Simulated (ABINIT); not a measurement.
# Run report: PtS2, single-point calculation

PtS2 (P-3m1, 3 atoms in the cell), computed with Kohn-Sham DFT of a periodic cell, PBE-EpsX, SPMS NC PBE v1.0, no spin polarisation (ABINIT 10.8.3).

The structure derives from an entry of the Crystallography Open Database.

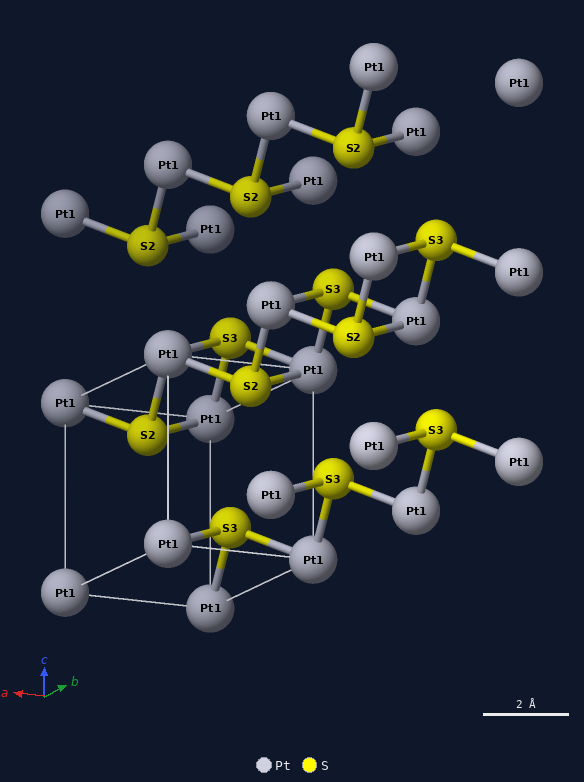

Figure 1. The input geometry (ball-and-stick view of the cell of the calculation, repeated 1 × 3 × 2, seen at an oblique angle; atoms are numbered from 1 in the order of the input). An atom can appear more than once, as a periodic image. Near neighbours in the periodic cell (some may lie outside the picture): Pt has 6 S at 2.34 Å; S has 3 Pt at 2.34 Å.

## Input file
```
# Pseudopotentials
pp_dirpath "./"
pseudos "78_Pt_18_2.2_2.4_pbe_n_v1.0.psp8, 16_S_6_1.8_1.9_pbe_n_v1.0.psp8"

# Structure
acell 3*1.0 Angstrom
rprim
     3.5432000000     0.0000000000     0.0000000000
    -1.7716000000     3.0685012107     0.0000000000
     0.0000000000     0.0000000000     5.0388000000
ntypat 2
znucl 78 16
natom 3
typat 1 2 2
xred
     0.0000000000     0.0000000000     0.0000000000
     0.6666666667     0.3333333333     0.7730000000
     0.3333333333     0.6666666667     0.2270000000

# Plane-wave basis
ecut 18.0

# k points
kptopt 1
ngkpt 4 4 2
nshiftk 1
shiftk 0.0 0.0 0.0

# Exchange and correlation
ixc 41
hyb_mixing 0.0648

# Bands and occupations
nband 19
occopt 3
tsmear 0.05 eV

# SCF cycle
nstep 60
toldfe 1.0e-7

# Output
iomode 3
prtwf 0
prtden 0
prteig 0
prtebands 0
enunit 2
```

Command:
```bash
mpirun --bind-to none -np 4 abinit run.abi > log 2>&1
```

## Output
```
.Version 10.8.3 of ABINIT
 Symmetries : space group P-3 m 1 (#164); Bravais hP (primitive hexag.)
================================================================================
 Values of the parameters that define the memory need of the present run
     intxc =       0    ionmov =       0      iscf =       7    lmnmax =       8
     lnmax =       8     mgfft =      40  mpssoang =       4    mqgrid =    3001
     natom =       3  nloc_mem =       1    nspden =       1   nspinor =       1
    nsppol =       1      nsym =      12    n1xccc =    2501    ntypat =       2
    occopt =       3   xclevel =       2
       mpw =        1364          nfft =       29160          nkpt =           8
================================================================================
================================================================================

--------------------------------------------------------------------------------
------------- Echo of variables that govern the present computation ------------
--------------------------------------------------------------------------------
 -outvars: echo values of preprocessed input variables --------
            acell      1.8897261259E+00  1.8897261259E+00  1.8897261259E+00 Bohr
              amu      1.95080000E+02  3.20660000E+01
             ecut      1.80000000E+01 Hartree
           enunit           2
   hyb_mixing          6.4800000000E-02
              ixc          41
         kptrlatt        4    0    0      0    4    0      0    0    2
          kptrlen      1.90439040E+01
            natom           3
            nband          19
          nbandhf          19
            ngfft          27      27      40
             nkpt           8
           nkpthf          32
            nstep          60
             nsym          12
           ntypat           2
           occopt           3
           prtden           0
        prtebands           0
           prteig           0
            prtwf           0
            rprim      3.5432000000E+00  0.0000000000E+00  0.0000000000E+00
                      -1.7716000000E+00  3.0685012107E+00  0.0000000000E+00
                       0.0000000000E+00  0.0000000000E+00  5.0388000000E+00
          spgroup         164
           toldfe      1.00000000E-07 Hartree
           tsmear      1.83746611E-03 Hartree
            typat      1  2  2
          usefock           1
           xangst      0.0000000000E+00  0.0000000000E+00  0.0000000000E+00
                       1.7716000000E+00  1.0228337369E+00  3.8949924000E+00
                      -6.5562370348E-17  2.0456674738E+00  1.1438076000E+00
            xcart      0.0000000000E+00  0.0000000000E+00  0.0000000000E+00
                       3.3478388047E+00  1.9328756351E+00  7.3604688985E+00
                      -1.2389492412E-16  3.8657512702E+00  2.1614831047E+00
             xred      0.0000000000E+00  0.0000000000E+00  0.0000000000E+00
                       6.6666666667E-01  3.3333333333E-01  7.7300000000E-01
                       3.3333333333E-01  6.6666666667E-01  2.2700000000E-01
            znucl       78.00000   16.00000

================================================================================

 chkinp: Checking input parameters for consistency.

================================================================================
== DATASET  1 ==================================================================

--- !DatasetInfo
iteration_state: {dtset: 1, }
dimensions: {natom: 3, nkpt: 8, mband: 19, nsppol: 1, nspinor: 1, nspden: 1, mpw: 1364, }
cutoff_energies: {ecut:  18.0, pawecutdg:  -1.0, }
electrons: {nelect:   3.00000000E+01, charge:   0.00000000E+00, occopt:   3.00000000E+00, tsmear:   1.83746611E-03, }
meta: {optdriver: 0, ionmov: 0, optcell: 0, iscf: 7, paral_kgb: 0, }
...

 Exchange-correlation functional for the present dataset will be:
  PBE0 with alpha=0.25

 Real(R)+Recip(G) space primitive vectors, cartesian coordinates (Bohr,Bohr^-1):
 R(1)=  6.6956776  0.0000000  0.0000000  G(1)=  0.1493501  0.0862273  0.0000000
 R(2)= -3.3478388  5.7986269  0.0000000  G(2)=  0.0000000  0.1724546  0.0000000
 R(3)=  0.0000000  0.0000000  9.5219520  G(3)=  0.0000000  0.0000000  0.1050205
 Unit cell volume ucvol=  3.6969680E+02 bohr^3
 Angles (23,13,12)=  9.00000000E+01  9.00000000E+01  1.20000000E+02 degrees

 getcut: wavevector=  0.0000  0.0000  0.0000  ngfft=  27  27  40
         ecut(hartree)=     18.000   => boxcut(ratio)=   2.03519

--- Pseudopotential description ------------------------------------------------
- pspini: atom type   1  psp file is ./78_Pt_18_2.2_2.4_pbe_n_v1.0.psp8
    8   11    3    4       500   0.00000      pspcod,pspxc,lmax,lloc,mmax,r2well
    4.99000000000000    5.00000000000000    0.00000000000000   rchrg,fchrg,qchrg
     nproj     2     2     2     2
     extension_switch     1

- pspini: atom type   2  psp file is ./16_S_6_1.8_1.9_pbe_n_v1.0.psp8
    8   11    2    4       600   0.00000      pspcod,pspxc,lmax,lloc,mmax,r2well
    5.99000000000000    6.00000000000000    0.00000000000000   rchrg,fchrg,qchrg
     nproj     2     2     2
     extension_switch     1

   1.51561204E+03                                ecore*ucvol(ha*bohr**3)
--------------------------------------------------------------------------------

================================================================================

--- !BeginCycle
iteration_state: {dtset: 1, }
solver: {iscf: 7, nstep: 60, nline: 4, wfoptalg: 0, }
tolerances: {toldfe: 1.00E-07, }
...

     iter   Etot(hartree)      deltaE(h)  residm     vres2
 ETOT  1  -150.06102350815    -1.501E+02 9.375E-02 8.144E+02
 ETOT  2  -150.69228397054    -6.313E-01 2.866E-03 1.598E+03
 ETOT  3  -151.30347770388    -6.112E-01 4.894E-03 1.022E+02
 ETOT  4  -151.35120536118    -4.773E-02 3.071E-04 5.254E+00
 ETOT  5  -151.35356677957    -2.361E-03 5.433E-05 7.292E-01
 ETOT  6  -151.35386813422    -3.014E-04 1.269E-05 9.119E-03
 ETOT  7  -151.35386859829    -4.641E-07 2.050E-05 3.098E-02
 ETOT  8  -151.35387750806    -8.910E-06 1.412E-05 6.505E-03
 ETOT  9  -151.35388001751    -2.509E-06 2.673E-05 1.249E-04
 ETOT 10  -151.35388010828    -9.077E-08 2.550E-05 1.269E-05
 ETOT 11  -151.35388011303    -4.750E-09 4.459E-05 3.282E-06

 At SCF step   11, etot is converged :
  for the second time, diff in etot=  4.750E-09 < toldfe=  1.000E-07

 Cartesian components of stress tensor (hartree/bohr^3)
  sigma(1 1)= -3.43803255E-04  sigma(3 2)=  0.00000000E+00
  sigma(2 2)= -3.43803255E-04  sigma(3 1)=  0.00000000E+00
  sigma(3 3)= -2.81647367E-04  sigma(2 1)=  0.00000000E+00

--- !ResultsGS
iteration_state: {dtset: 1, }
comment   : Summary of ground state results
lattice_vectors:
- [  6.6956776,   0.0000000,   0.0000000, ]
- [ -3.3478388,   5.7986269,   0.0000000, ]
- [  0.0000000,   0.0000000,   9.5219520, ]
lattice_lengths: [   6.69568,    6.69568,    9.52195, ]
lattice_angles: [ 90.000,  90.000, 120.000, ] # degrees, (23, 13, 12)
lattice_volume:   3.6969680E+02
convergence: {deltae: -4.750E-09, res2:  3.282E-06, residm:  4.459E-05, diffor: null, }
etotal    :  -1.51353880E+02
entropy   :   0.00000000E+00
fermie    :   2.83731694E-01
cartesian_stress_tensor: # hartree/bohr^3
- [ -3.43803255E-04,   0.00000000E+00,   0.00000000E+00, ]
- [  0.00000000E+00,  -3.43803255E-04,   0.00000000E+00, ]
- [  0.00000000E+00,   0.00000000E+00,  -2.81647367E-04, ]
pressure_GPa:   9.5055E+00
xred      :
- [  0.0000E+00,   0.0000E+00,   0.0000E+00, Pt]
- [  6.6667E-01,   3.3333E-01,   7.7300E-01,  S]
- [  3.3333E-01,   6.6667E-01,   2.2700E-01,  S]
cartesian_forces: # hartree/bohr
- [ -1.07239143E-28,  -1.23829096E-28,  -0.00000000E+00, ]
- [ -1.07239143E-28,   3.40530013E-28,  -2.39798548E-02, ]
- [  2.14478285E-28,  -2.16700918E-28,   2.39798548E-02, ]
force_length_stats: {min:   1.63810496E-28, max:   2.39798548E-02, mean:   1.59865699E-02, }
...

 Integrated electronic density in atomic spheres:
 ------------------------------------------------
 Atom  Sphere_radius  Integrated_density
    1        2.00000         14.50477924
    2        2.00000          3.93586896
    3        2.00000          3.93586896
================================================================================

 ----iterations are completed or convergence reached----

 Mean square residual over all n,k,spin=   30.082E-08; max=  44.586E-06
 reduced coordinates (array xred) for    3 atoms
       0.000000000000      0.000000000000      0.000000000000
       0.666666666667      0.333333333333      0.773000000000
       0.333333333333      0.666666666667      0.227000000000
 rms dE/dt=  1.0764E-01; max dE/dt=  2.2834E-01; dE/dt below (all hartree)
    1       0.000000000000      0.000000000000      0.000000000000
    2       0.000000000000     -0.000000000000      0.228335026805
    3      -0.000000000000      0.000000000000     -0.228335026805

 cartesian coordinates (angstrom) at end:
    1      0.00000000000000     0.00000000000000     0.00000000000000
    2      1.77160000000000     1.02283373690000     3.89499240000000
    3     -0.00000000000000     2.04566747380000     1.14380760000000

 cartesian forces (hartree/bohr) at end:
    1     -0.00000000000000    -0.00000000000000    -0.00000000000000
    2     -0.00000000000000     0.00000000000000    -0.02397985483733
    3      0.00000000000000    -0.00000000000000     0.02397985483733
 frms,max,avg= 1.1304212E-02 2.3979855E-02   0.000E+00  0.000E+00  0.000E+00 h/b

 cartesian forces (eV/Angstrom) at end:
    1     -0.00000000000000    -0.00000000000000    -0.00000000000000
    2     -0.00000000000000     0.00000000000000    -1.23309371435391
    3      0.00000000000000    -0.00000000000000     1.23309371435391
 frms,max,avg= 5.8128595E-01 1.2330937E+00   0.000E+00  0.000E+00  0.000E+00 e/A
 length scales=  1.889726125908  1.889726125908  1.889726125908 bohr
              =  1.000000000000  1.000000000000  1.000000000000 angstroms
 Fermi (or HOMO) energy (hartree) =   0.28373   Average Vxc (hartree)=  -0.38090
 Eigenvalues (hartree) for nkpt=   8  k points:
 kpt#   1, nband= 19, wtk=  0.03125, kpt=  0.0000  0.0000  0.0000 (reduced coord)
  -3.44122   -1.74472   -1.74472   -1.73875   -0.32723   -0.20417   -0.00501   -0.00501
  -0.00175    0.10805    0.10805    0.19070    0.21806    0.21806    0.25847    0.36511
   0.36511    0.45087    0.48875
      occupation numbers for kpt#   1
   2.00000    2.00000    2.00000    2.00000    2.00000    2.00000    2.00000    2.00000
   2.00000    2.00000    2.00000    2.00000    2.00000    2.00000    2.00000    0.00000
   0.00000    0.00000    0.00000
 prteigrs : prtvol=0 or 1, do not print more k-points.

 Fermi (or HOMO) energy (eV) =   7.72073   Average Vxc (eV)= -10.36469
 Eigenvalues (   eV  ) for nkpt=   8  k points:
 kpt#   1, nband= 19, wtk=  0.03125, kpt=  0.0000  0.0000  0.0000 (reduced coord)
 -93.64038  -47.47622  -47.47622  -47.31369   -8.90433   -5.55566   -0.13641   -0.13641
  -0.04751    2.94032    2.94032    5.18934    5.93365    5.93365    7.03339    9.93513
   9.93513   12.26891   13.29957
 prteigrs : prtvol=0 or 1, do not print more k-points.

--- !EnergyTerms
iteration_state     : {dtset: 1, }
comment             : Components of total free energy in Hartree
kinetic             :  4.36363585467894E+01
hartree             :  4.45984812616929E+01
xc                  : -2.78753816793053E+01
Ewald energy        : -8.93083634650549E+01
psp_core            :  4.09960824213383E+00
local_psp           : -1.27414876872469E+02
non_local_psp+x     :  9.10293857075432E-01
internal            : -1.51353880109137E+02
'-kT*entropy'       : -3.89217317565820E-09
total_energy        : -1.51353880113030E+02
...

--- !EnergyTermsDC
iteration_state     : {dtset: 1, }
comment             : '"Double-counting" decomposition of free energy'
band_energy         : -1.64434729788146E+01
Ewald energy        : -8.93083634650549E+01
psp_core            :  4.09960824213383E+00
xc_dc               : -4.97020850221992E+01
internal            : -1.51354313223935E+02
'-kT*entropy'       : -3.89217317565820E-09
total_energy_dc     : -1.51354313227827E+02
...

 Cartesian components of stress tensor (hartree/bohr^3)
  sigma(1 1)= -3.43803255E-04  sigma(3 2)=  0.00000000E+00
  sigma(2 2)= -3.43803255E-04  sigma(3 1)=  0.00000000E+00
  sigma(3 3)= -2.81647367E-04  sigma(2 1)=  0.00000000E+00

-Cartesian components of stress tensor (GPa)         [Pressure=  9.5055E+00 GPa]
- sigma(1 1)= -1.01150410E+01  sigma(3 2)=  0.00000000E+00
- sigma(2 2)= -1.01150410E+01  sigma(3 1)=  0.00000000E+00
- sigma(3 3)= -8.28635161E+00  sigma(2 1)=  0.00000000E+00

== END DATASET(S) ==============================================================
================================================================================

 -outvars: echo values of variables after computation  --------
            acell      1.8897261259E+00  1.8897261259E+00  1.8897261259E+00 Bohr
           etotal     -1.5135388011E+02
            fcart     -1.0723914263E-28 -1.2382909573E-28 -0.0000000000E+00
                      -1.0723914263E-28  3.4053001327E-28 -2.3979854837E-02
                       2.1447828527E-28 -2.1670091753E-28  2.3979854837E-02
            rprim      3.5432000000E+00  0.0000000000E+00  0.0000000000E+00
                      -1.7716000000E+00  3.0685012107E+00  0.0000000000E+00
                       0.0000000000E+00  0.0000000000E+00  5.0388000000E+00
           strten     -3.4380325467E-04 -3.4380325475E-04 -2.8164736664E-04
                       0.0000000000E+00  0.0000000000E+00  0.0000000000E+00
           xangst      0.0000000000E+00  0.0000000000E+00  0.0000000000E+00
                       1.7716000000E+00  1.0228337369E+00  3.8949924000E+00
                      -6.5562370348E-17  2.0456674738E+00  1.1438076000E+00
             xred      0.0000000000E+00  0.0000000000E+00  0.0000000000E+00
                       6.6666666667E-01  3.3333333333E-01  7.7300000000E-01
                       3.3333333333E-01  6.6666666667E-01  2.2700000000E-01
 Calculation completed.
```

## Key numbers

```tsv
quantity	value
outcome	converged
space group (tolerance 0.01 Å)	P-3m1 (164)
electrons treated	30
free energy	−4118.5489 eV
Fermi energy	7.721 eV
gap on the k-point mesh	1.47 eV
pressure	9.51 GPa
largest force (length of the vector)	1.233 eV/Å
hardware	4 threads of Arm Neoverse V1, 24 GiB of memory available, shared host
wall time	3.9 min (CPU time 16 min)
peak memory	0.28 GiB
```

## Remarks

The settings depart from the standard set-up of this series, which can bear on the numbers. Points of doubt noted for this run: coarse exchange mesh. So coarse a mesh can miss the band edges, so the true gap of this method can be much smaller, or zero. Spin–orbit coupling is left out, which matters for Pt.
